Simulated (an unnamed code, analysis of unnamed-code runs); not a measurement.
# Al_i (4-fold void) (+1) in a 56-atom cell of Al2ZnS4 (Fd-3m)

Aim: the structure, spin and electronic states of Al_i (4-fold void) in Al2ZnS4 (Fd-3m) with charge +1. The model is a cell of 56 host atoms with 1 Al put in.

Method: plane-wave PAW DFT, PBEsol; relaxation and single points of a defect supercell at fixed charge in a uniform background, in the unnamed code.

## 1. Starting point

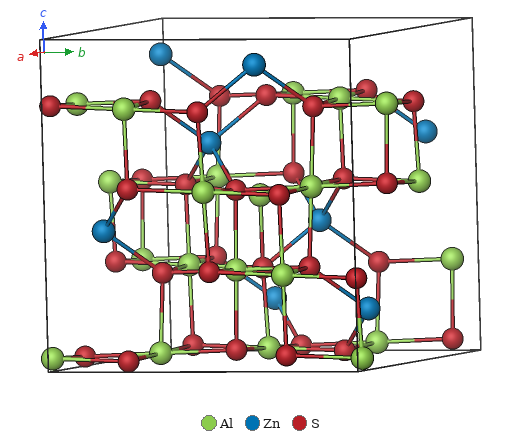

The cell as given, slightly off an axis (aluminium green, zinc blue, sulfur red). Some periodic images of atoms are drawn too.

The cell holds 57 atoms: 17 Al, 8 Zn and 32 S. Its edges and angles: a = 9.974 Å, b = 9.974 Å, c = 9.974 Å, α = 90.0°, β = 90.0°, γ = 90.0°. It derives from Al2ZnS4 (space group Fd-3m). Nearest the centre at fractional (0.413, 0.125, 0.337): Al57 at 0.00 Å, S25 at 2.22 Å, S47 at 2.22 Å, Zn17 at 2.23 Å, Zn23 at 2.23 Å, S33 at 2.64 Å, S30 at 2.64 Å, Al11 at 2.99 Å. The cell carries charge +1.

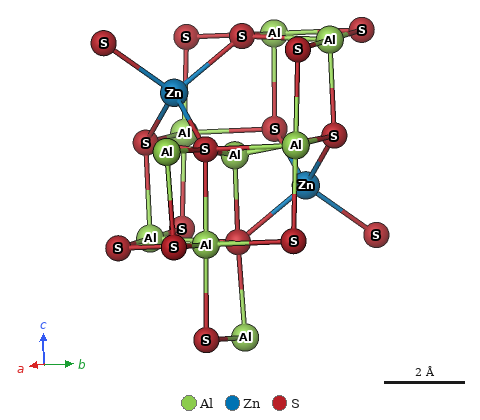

The atoms within 5 Å of the centre.

Known beforehand: the electronic dielectric constant, 6.54, and the static one, 11.03, from a response run on this crystal (DFPT, PBEsol) at that run's own cell.

The cell's shortest repeat is 10.0 Å.

## 2. Relaxing the atoms, PBEsol

Each atom starts 0.05 Å or so off its site in a random direction: a symmetric start keeps its symmetry, and would miss off-centre moves and Jahn–Teller distortions. Forces are taken at the zone centre alone. The cell holds 1 electron fewer than the neutral one, with a uniform background that keeps it neutral on the whole.

qp1.relax_smeared/input.yaml reads:

```yaml
crystal:
  lattice:
    - [9.97351626, 0.0, 0.0]
    - [0.0, 9.97351626, 0.0]
    - [0.0, 0.0, 9.97351626]
  atoms:
    - { symbol: Al, position: [0.375, 0.375, 0.625] }
    - { symbol: Al, position: [0.375, 0.875, 0.125] }
    - { symbol: Al, position: [0.875, 0.375, 0.125] }
    - { symbol: Al, position: [0.875, 0.875, 0.625] }
    - { symbol: Al, position: [0.375, 0.125, 0.875] }
    - { symbol: Al, position: [0.375, 0.625, 0.375] }
    - { symbol: Al, position: [0.875, 0.125, 0.375] }
    - { symbol: Al, position: [0.875, 0.625, 0.875] }
    - { symbol: Al, position: [0.125, 0.125, 0.625] }
    - { symbol: Al, position: [0.125, 0.625, 0.125] }
    - { symbol: Al, position: [0.625, 0.125, 0.125] }
    - { symbol: Al, position: [0.625, 0.625, 0.625] }
    - { symbol: Al, position: [0.125, 0.375, 0.875] }
    - { symbol: Al, position: [0.125, 0.875, 0.375] }
    - { symbol: Al, position: [0.625, 0.375, 0.375] }
    - { symbol: Al, position: [0.625, 0.875, 0.875] }
    - { symbol: Zn, position: [0.25, 0.25, 0.25] }
    - { symbol: Zn, position: [0.25, 0.75, 0.75] }
    - { symbol: Zn, position: [0.75, 0.25, 0.75] }
    - { symbol: Zn, position: [0.75, 0.75, 0.25] }
    - { symbol: Zn, position: [0.0, 0.0, 0.0] }
    - { symbol: Zn, position: [0.0, 0.5, 0.5] }
    - { symbol: Zn, position: [0.5, 0.0, 0.5] }
    - { symbol: Zn, position: [0.5, 0.5, 0.0] }
    - { symbol: S, position: [0.38407402, 0.11592598, 0.11592598] }
    - { symbol: S, position: [0.38407402, 0.61592598, 0.61592598] }
    - { symbol: S, position: [0.88407402, 0.11592598, 0.61592598] }
    - { symbol: S, position: [0.88407402, 0.61592598, 0.11592598] }
    - { symbol: S, position: [0.36592598, 0.36592598, 0.86592598] }
    - { symbol: S, position: [0.36592598, 0.86592598, 0.36592598] }
    - { symbol: S, position: [0.86592598, 0.36592598, 0.36592598] }
    - { symbol: S, position: [0.86592598, 0.86592598, 0.86592598] }
    - { symbol: S, position: [0.38407402, 0.38407402, 0.38407402] }
    - { symbol: S, position: [0.38407402, 0.88407402, 0.88407402] }
    - { symbol: S, position: [0.88407402, 0.38407402, 0.88407402] }
    - { symbol: S, position: [0.88407402, 0.88407402, 0.38407402] }
    - { symbol: S, position: [0.36592598, 0.13407402, 0.63407402] }
    - { symbol: S, position: [0.36592598, 0.63407402, 0.13407402] }
    - { symbol: S, position: [0.86592598, 0.13407402, 0.13407402] }
    - { symbol: S, position: [0.86592598, 0.63407402, 0.63407402] }
    - { symbol: S, position: [0.13407402, 0.36592598, 0.63407402] }
    - { symbol: S, position: [0.13407402, 0.86592598, 0.13407402] }
    - { symbol: S, position: [0.63407402, 0.36592598, 0.13407402] }
    - { symbol: S, position: [0.63407402, 0.86592598, 0.63407402] }
    - { symbol: S, position: [0.13407402, 0.13407402, 0.86592598] }
    - { symbol: S, position: [0.13407402, 0.63407402, 0.36592598] }
    - { symbol: S, position: [0.63407402, 0.13407402, 0.36592598] }
    - { symbol: S, position: [0.63407402, 0.63407402, 0.86592598] }
    - { symbol: S, position: [0.11592598, 0.38407402, 0.11592598] }
    - { symbol: S, position: [0.11592598, 0.88407402, 0.61592598] }
    - { symbol: S, position: [0.61592598, 0.38407402, 0.61592598] }
    - { symbol: S, position: [0.61592598, 0.88407402, 0.11592598] }
    - { symbol: S, position: [0.11592598, 0.11592598, 0.38407402] }
    - { symbol: S, position: [0.11592598, 0.61592598, 0.88407402] }
    - { symbol: S, position: [0.61592598, 0.11592598, 0.88407402] }
    - { symbol: S, position: [0.61592598, 0.61592598, 0.38407402] }
    - { symbol: Al, position: [0.413281, 0.125, 0.336719] }
  host:
    repeats: [1, 1, 1]
    atoms:
      - { symbol: Al, position: [0.375, 0.375, 0.625] }
      - { symbol: Al, position: [0.375, 0.875, 0.125] }
      # ... 54 more atoms of the perfect host
total_charge: 1
basis:
  ecutwfc: 420
  xc_grid: 2
hamiltonian:
  xc: pbesol
  pseudopotentials: { kind: paw, paw: { folder: soft_1 }, xc_functional: pbe }
kpoints:
  mp_grid: { grid: [1, 1, 1] }
scf:
  occupations: { method: fermi_dirac, width: 0.01 }
  max_iter: 80
output:
  forces: true
  charged_corrections:
    epsilon: 6.54
    static_epsilon: 11.03
    defect_position: [0.413281, 0.125, 0.336719]
relax:
  f_tol: 0.01
  max_steps: 80
  random_displacement: { amplitude: 0.05, seed: 639 }
checkpoint:
  write: "../qp1.relax_smeared.run"
  compress: false
  write_wavefunctions: true
  write_every: 100000
```

The run is started by

```
$ dft run input.yaml --threads 4 --pin off --max-ram 7536MiB --backend cpu --events-out ev --progress --plain --runs-dir out
```

Numbers of over 12 decimals in the logs are rounded to 6 here.

Log:

```text
[... repeated set-up lines and file paths are left out, and long positions are rounded to six places ...]
Engine: dft, aarch64-unknown-linux-gnu
Pseudopotentials: kind: paw
Pseudopotential: Al, paw, valence charge 3, recommended cutoff 420 eV (normal), soft_1/Al.paw
Pseudopotential: Zn, paw, valence charge 12, recommended cutoff 420 eV (normal), soft_1/Zn.paw
Pseudopotential: S, paw, valence charge 6, recommended cutoff 420 eV (normal), soft_1/S.paw
Functional definition: PBEsol
  exchange = pbesol_x
  correlation = pbesol_c
Crystal: 57 atoms, lattice volume = 992.076 Å³
Basis set: ecut = 420 eV, 19381 PW (Γ), exchange–correlation on 144×144×144 points (8 copies of the dense FFT grid, shifted against one another)
Bands: 226, of which v1, the nominal top of the filled ones, is band 169 counted from 1 (168 counted from 0)
Symmetry: 1 space group operations
k-points: 1
Non-local potential: Al, projectors of the file, l = 0: 2, l = 1: 2, l = 2: 1
Non-local potential: Zn, projectors of the file, l = 0: 2, l = 1: 2, l = 2: 3, l = 3: 1
Non-local potential: S, projectors of the file, l = 0: 2, l = 1: 2, l = 2: 1
PAW form: soft (Blöchl's): semilocal exchange-correlation on the pseudo side does not see the compensation charge
PAW frozen core: Al, regenerated for the run's functional, and the local potential with it (the file was generated under x = pbe(κ = 0.804, μ = 0.219515), c = pbe(β = 0.066725))
PAW frozen core: Zn, regenerated for the run's functional, and the local potential with it (the file was generated under x = pbe(κ = 0.804, μ = 0.219515), c = pbe(β = 0.066725))
PAW frozen core: S, regenerated for the run's functional, and the local potential with it (the file was generated under x = pbe(κ = 0.804, μ = 0.219515), c = pbe(β = 0.066725))
PAW one-centre angular grid: Al, 110 points (default); XC on 64 Gauss nodes
PAW one-centre angular grid: Zn, 590 points (default); XC on 64 Gauss nodes
PAW one-centre angular grid: S, 110 points (default); XC on 64 Gauss nodes
Initial density: superposition of atomic densities (chi_scale 0.1, normalization cell, long waves kept (reshape's long-wave potential 0.14 eV rms))
Initial wavefunctions: pseudopotential atomic-orbital guess
Functional: x = pbesol(κ = 0.804, μ = 0.123457), c = pbesol(β = 0.046)
SCF iter   1: F=—  HF=-63549.757003 eV  |F-HF|=—  |Δ(HF+E_count)|=         —  Δρ=5.54e-2  dr2=2.35e1  ethr=3.10e-3  ⟨swp⟩=9.0  Hψ=1261  notcnv=0  defer=34
preconditioner: auto → Resta (q_TF=auto, 2.280 Å⁻¹)  ε∞=4.7  [insulator: Δε(μ)=1.101 eV  Ē_g=11.198 eV  σ=0.010 eV  W_gap=1.00  n_scr=202 (ndim 8)  ℏωp=21.7 eV  f_vac=0.000  D(μ)=0.00/eV (n_scr^D=0)  ε∞_Penn≈4.7]
SCF iter   2: F=—  HF=-63543.676551 eV  |F-HF|=—  |Δ(HF+E_count)|=    6.08e0  Δρ=2.04e-2  dr2=3.83e0  ethr=3.10e-3  ⟨swp⟩=3.0  Hψ=405  notcnv=0  defer=53
SCF iter   3: F=—  HF=-63542.548590 eV  |F-HF|=—  |Δ(HF+E_count)|=    1.13e0  Δρ=1.26e-2  dr2=1.21e0  ethr=1.13e-3  ⟨swp⟩=2.0  Hψ=401  notcnv=0  defer=53
SCF iter   4: F=—  HF=-63542.282571 eV  |F-HF|=—  |Δ(HF+E_count)|=   2.66e-1  Δρ=5.07e-3  dr2=1.42e-1  ethr=3.57e-4  ⟨swp⟩=3.0  Hψ=315  notcnv=0  defer=53
SCF iter   5: F=—  HF=-63542.297842 eV  |F-HF|=—  |Δ(HF+E_count)|=   1.53e-2  Δρ=1.39e-3  dr2=1.29e-2  ethr=4.21e-5  ⟨swp⟩=3.0  Hψ=402  notcnv=0  defer=53
SCF iter   6: F=—  HF=-63542.297515 eV  |F-HF|=—  |Δ(HF+E_count)|=   3.27e-4  Δρ=1.00e-3  dr2=5.54e-3  ethr=3.82e-6  ⟨swp⟩=3.0  Hψ=454  notcnv=0  defer=53
SCF iter   7: F=—  HF=-63542.295835 eV  |F-HF|=—  |Δ(HF+E_count)|=   1.68e-3  Δρ=3.07e-4  dr2=7.34e-4  ethr=1.64e-6  ⟨swp⟩=2.0  Hψ=314  notcnv=0  defer=53
SCF iter   8: F=—  HF=-63542.297474 eV  |F-HF|=—  |Δ(HF+E_count)|=   1.64e-3  Δρ=7.14e-5  dr2=9.10e-5  ethr=2.17e-7  ⟨swp⟩=2.0  Hψ=309  notcnv=0  defer=53
SCF iter   9: F=—  HF=-63542.297508 eV  |F-HF|=—  |Δ(HF+E_count)|=   3.34e-5  Δρ=4.92e-5  dr2=1.39e-5  ethr=2.69e-8  ⟨swp⟩=2.0  Hψ=310  notcnv=0  defer=53
SCF iter  10: F=—  HF=-63542.297515 eV  |F-HF|=—  |Δ(HF+E_count)|=   7.60e-6  Δρ=3.77e-5  dr2=7.74e-6  ethr=7.40e-10  ⟨swp⟩=5.0  Hψ=874  notcnv=0
SCF iter  11: F=-63542.297512 eV  HF=-63542.297512 eV  |F-HF|=8.50e-8  |Δ(HF+E_count)|=   2.82e-6  Δρ=7.12e-6  dr2=3.42e-7  ethr=7.40e-10  ⟨swp⟩=4.0  Hψ=853  notcnv=0
SCF 1 converged in 11 iterations: F = -63542.297512 eV  dr2 = 3.42e-7
  greatest PAW one-centre occupation: 0.984 electrons in one spin orbital (limit 2), on the Zn atom at site 22 (counted from 0), in its partial waves of l = 2
relax step   1: F+E_penalty+E_count = -63542.29751223 eV  Δ(F+E_penalty+E_count) = +0.000e0 eV  max|allowed force component| = 3.349e0 eV/Å  Δτ_max = 0.0000 Å  (11 SCF iters, dr2 threshold 2.50e-6 eV, accepted)
[... the SCF cycles and remarks between the steps are left out from here to the last step ...]
relax step   2: F+E_penalty+E_count = -63543.84388441 eV  Δ(F+E_penalty+E_count) = -1.546e0 eV  max|allowed force component| = 1.804e0 eV/Å  Δτ_max = 0.1438 Å  (6 SCF iters, dr2 threshold 1.00e-4 eV, accepted)
relax step   3: F+E_penalty+E_count = -63544.51839117 eV  Δ(F+E_penalty+E_count) = -6.745e-1 eV  max|allowed force component| = 5.645e-1 eV/Å  Δτ_max = 0.2000 Å  (6 SCF iters, dr2 threshold 1.00e-4 eV, accepted)
relax step   4: F+E_penalty+E_count = -63544.64273342 eV  Δ(F+E_penalty+E_count) = -1.243e-1 eV  max|allowed force component| = 7.244e-2 eV/Å  Δτ_max = 0.2000 Å  (6 SCF iters, dr2 threshold 3.12e-5 eV, accepted)
relax step   5: F+E_penalty+E_count = -63544.64112843 eV  Δ(F+E_penalty+E_count) = +1.605e-3 eV  max|allowed force component| = 1.138e-1 eV/Å  Δτ_max = 0.0416 Å  (7 SCF iters, dr2 threshold 3.28e-7 eV, rejected (line search))
relax step   6: F+E_penalty+E_count = -63544.64859707 eV  Δ(F+E_penalty+E_count) = -5.864e-3 eV  max|allowed force component| = 1.988e-2 eV/Å  Δτ_max = 0.0203 Å  (7 SCF iters, accepted)
SCF iter   1: F=—  HF=-63544.649321 eV  |F-HF|=—  |Δ(HF+E_count)|=         —  Δρ=5.56e-4  dr2=1.93e-3  ethr=6.86e-6  ⟨swp⟩=6.0  Hψ=713  notcnv=0  defer=53
SCF iter   2: F=—  HF=-63544.648799 eV  |F-HF|=—  |Δ(HF+E_count)|=   5.21e-4  Δρ=2.93e-4  dr2=4.70e-4  ethr=5.70e-7  ⟨swp⟩=2.0  Hψ=352  notcnv=0  defer=53
SCF iter   3: F=—  HF=-63544.648665 eV  |F-HF|=—  |Δ(HF+E_count)|=   1.34e-4  Δρ=5.51e-5  dr2=1.94e-5  ethr=1.39e-7  ⟨swp⟩=2.0  Hψ=335  notcnv=0  defer=53
SCF iter   4: F=—  HF=-63544.649520 eV  |F-HF|=—  |Δ(HF+E_count)|=   8.54e-4  Δρ=3.45e-5  dr2=6.88e-6  ethr=5.74e-9  ⟨swp⟩=3.0  Hψ=351  notcnv=0  defer=53
SCF iter   5: F=—  HF=-63544.649518 eV  |F-HF|=—  |Δ(HF+E_count)|=   2.32e-6  Δρ=1.02e-5  dr2=6.87e-7  ethr=2.03e-9  ⟨swp⟩=2.0  Hψ=310  notcnv=0  defer=53
SCF iter   6: F=-63544.649517 eV  HF=-63544.649517 eV  |F-HF|=4.32e-8  |Δ(HF+E_count)|=   1.61e-7  Δρ=2.77e-6  dr2=6.30e-8  ethr=2.96e-11  ⟨swp⟩=5.0  Hψ=873  notcnv=0
SCF 7 converged in 6 iterations: F = -63544.649517 eV  dr2 = 6.30e-8
relax step   7: F+E_penalty+E_count = -63544.64951731 eV  Δ(F+E_penalty+E_count) = -9.202e-4 eV  max|allowed force component| = 2.402e-3 eV/Å  Δτ_max = 0.0213 Å  (6 SCF iters, accepted)
NSCF: frozen V_eff on 1 k-points
the band table was solved once a step of the walk had ended and its energy, with any forces and stress, was formed, with the checks that follow a solve (1168 applications of the Hamiltonian). They found nothing against the state; [...]
SCF converged after 6 iterations
Free energy (F): -63544.649517 eV
Harris-Foulkes:  -63544.649517 eV  (|F-HF|=4.32e-8)
Internal energy: -63544.649517 eV  (E = F + TS)
E sigma→0 (E₀):  -63544.649517 eV
Fermi energy:    8.291693 eV
--- Per-component energies (eV) ---
  E_band       = 366.320475
  E_kinetic    = 5022.523304
  E_local      = -22132.796481  (includes V_loc(G=0)·N_el)
  E_nonlocal   = 7827.360622
  E_hartree    = 8480.595685
  E_xc         = -4103.854654
  E_vxc        = -3592.602112  (∫ρ·V_xc dr)
  E_paw        = -41591.733060  (= ΣΔE_a)
  E_vpaw       = -3719.368497  (= ΣTr[D̂ρ^β])
  E_aug_tail   = -0.001962  (compensation charges beyond the density's cutoff)
  E_ewald      = -17055.429562
  E_core_change = 8.686591  (= ΣΔE_core)
  E_smearing   = -0.000000  (= −TS)
  E_closure    = -0.000000  (closes the sum)
  E_deformation_potential = 13.631682  (in the stress; not in F)
  Σ components = -63544.649517   (vs F -63544.649517, Δ=0.00e0)
--- Forces (eV/Å), atoms counted from 1 ---
  atom   1  Al     0.00008384    -0.00011244     0.00005622
  atom   2  Al    -0.00055362    -0.00000513     0.00036101
  [... 8 atoms left out ...]
  atom  11  Al    -0.00012360    -0.00013730     0.00038911
  [... 5 atoms left out ...]
  atom  17  Zn     0.00240175    -0.00109725     0.00015780
  [... 5 atoms left out ...]
  atom  23  Zn     0.00020893     0.00062319    -0.00211020
  [... 1 atom left out ...]
  atom  25  S     -0.00037875    -0.00023293     0.00047164
  [... 4 atoms left out ...]
  atom  30  S     -0.00002115     0.00146246     0.00019733
  [... 2 atoms left out ...]
  atom  33  S     -0.00055191    -0.00056509    -0.00001777
  [... 3 atoms left out ...]
  atom  37  S      0.00063990    -0.00032225    -0.00095578
  [... 9 atoms left out ...]
  atom  47  S     -0.00134198    -0.00028269     0.00035378
  [... 5 atoms left out ...]
  atom  53  S      0.00085364     0.00045781    -0.00011070
  [... 3 atoms left out ...]
  atom  57  Al    -0.00095792     0.00016126     0.00161055
  max |Σ_I F_I| component: 2.63e-5 eV/Å
--- Charged-cell corrections in eV (Makov–Payne, q = +1.000 e, ε = 11.030) ---
  F (periodic)     = -63544.649517  (uncorrected; the corrections below are reported, never added to it)
  E_corr1          = +0.185696  (monopole, q²α_M/2εL)
  F Makov-Payne    = -63544.463821  (F + E_corr1; no measured alignment; for a localised charge, not one spread in a band: unchecked)
  no potential alignment in this run, which stands beside a crystal: run the host's input off dft write-host-input, and read the two finished runs by dft place-levels (neither reads a slab, a wire or a sheet, whose cell leaves a vacuum)
--- Band table (eV) ---
  k-point 0: bands = ["-7.5913", "-6.8458", "-6.8132", "-6.7479", [... 218 left out ...] "13.6012", "13.6012", "13.6953", "13.6953"]
--- Relaxed structure (7 steps of the walk, 6 accepted, 0 SCFs on fresh bases) ---
  F+E_penalty+E_count = -63544.64951731 eV   max|allowed force component| = 2.402e-3 eV/Å
  atoms:
    - { symbol: Al, position: [0.376067, 0.378537, 0.627810] }
    - { symbol: Al, position: [0.376077, 0.871089, 0.120363] }
    [... 8 atoms left out ...]
    - { symbol: Al, position: [0.629816, 0.124805, 0.120372] }
    [... 5 atoms left out ...]
    - { symbol: Zn, position: [0.229228, 0.271526, 0.227544] }
    [... 5 atoms left out ...]
    - { symbol: Zn, position: [0.522638, -0.021867, 0.520962] }
    [... 1 atom left out ...]
    - { symbol: S, position: [0.381058, 0.119834, 0.121543] }
    [... 4 atoms left out ...]
    - { symbol: S, position: [0.371084, 0.872210, 0.369104] }
    [... 2 atoms left out ...]
    - { symbol: S, position: [0.381101, 0.377358, 0.379119] }
    [... 3 atoms left out ...]
    - { symbol: S, position: [0.371025, 0.129848, 0.626690] }
    [... 9 atoms left out ...]
    - { symbol: S, position: [0.628680, 0.129774, 0.369131] }
    [... 5 atoms left out ...]
    - { symbol: S, position: [0.123523, 0.119753, 0.379146] }
    [... 3 atoms left out ...]
    - { symbol: Al, position: [0.376251, 0.124786, 0.373897] }
```

Elapsed: 44 s, on 4 threads of Arm Neoverse V1, shared host; peak memory 1.1 GiB.

Step by step:

```
step  energy less that of the first step (eV)  largest force component (eV/Å)
   1                                   0.0000                          3.3485
   2                                  -1.5464                          1.8037
   3                                  -2.2209                          0.5645
   4                                  -2.3452                          0.0724
   5                                  -2.3436                          0.1138
   6                                  -2.3511                          0.0199
   7                                  -2.3520                          0.0024
```

Relaxation step 5 was tried and not accepted.

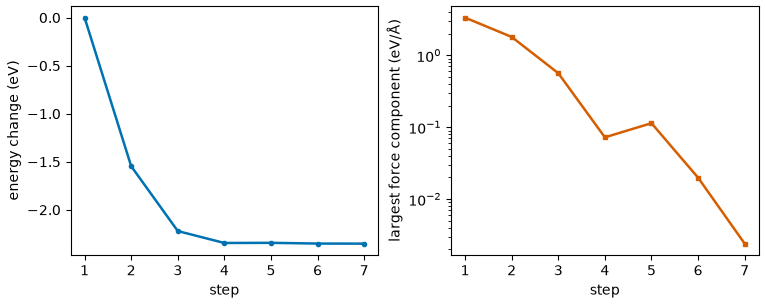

Energy and largest force along the relaxation.

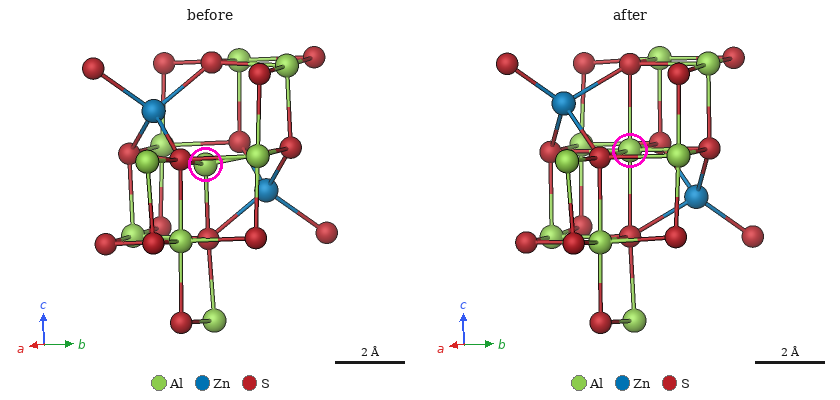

Before and after: the atoms that start within 5 Å of the centre. Al57, which moves most, is ringed if it is among them.

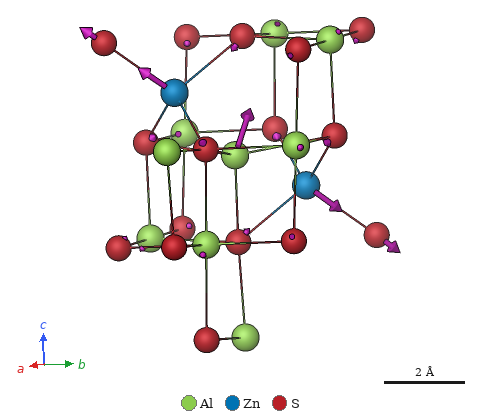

Displacements in the relaxation from the typed sites near the centre, exaggerated, the mean shift taken out; the longest in the cell stands for 0.53 Å.

The atoms that moved most (Å, from the sites as typed, ahead of the random displacement, the mean shift of all atoms taken out):

| atom | dx | dy | dz | length |
| --- | --- | --- | --- | --- |
| Al57 | -0.373 | 0.000 | 0.373 | 0.528 |
| Zn17 | -0.211 | 0.217 | -0.222 | 0.375 |
| Zn23 | 0.222 | -0.216 | 0.211 | 0.375 |
| S49 | -0.119 | 0.125 | -0.132 | 0.217 |
| S44 | 0.132 | -0.125 | 0.118 | 0.217 |
| Al13 | -0.023 | 0.030 | -0.088 | 0.096 |
| Al4 | 0.088 | -0.030 | 0.023 | 0.096 |
| S53 | 0.072 | 0.040 | -0.047 | 0.095 |

The largest force component ends at 0.0024 eV/Å, within the tolerance of 0.01 eV/Å. The energy fell by 2.35 eV, counted from the randomly displaced start.

Neighbours of Al57 at the end:

```
atom  distance (Å)
 S25         2.518
 S47         2.519
 S33         2.520
 S30         2.520
 S53         2.522
 S37         2.522
Zn23         2.534
Zn17         2.534
```

(Continued in part 2 of 2.)

[Logs are printed without paths, hosts, clocks, repeated set-up lines and the standing remarks that a program may print on its own settings, such as how far it seeks lower states.]

[Hosts, paths, dates, database ids (printed as entryN), source tags and the programs' standing remarks are cut or masked in the printed files.]

[A defect's name tells the site on which it was built; relaxed atoms can leave that site.]

[For some hosts the program warned that the k-mesh of the response run may be too coarse for force constants and the static dielectric constant; such warnings are not shown here.]
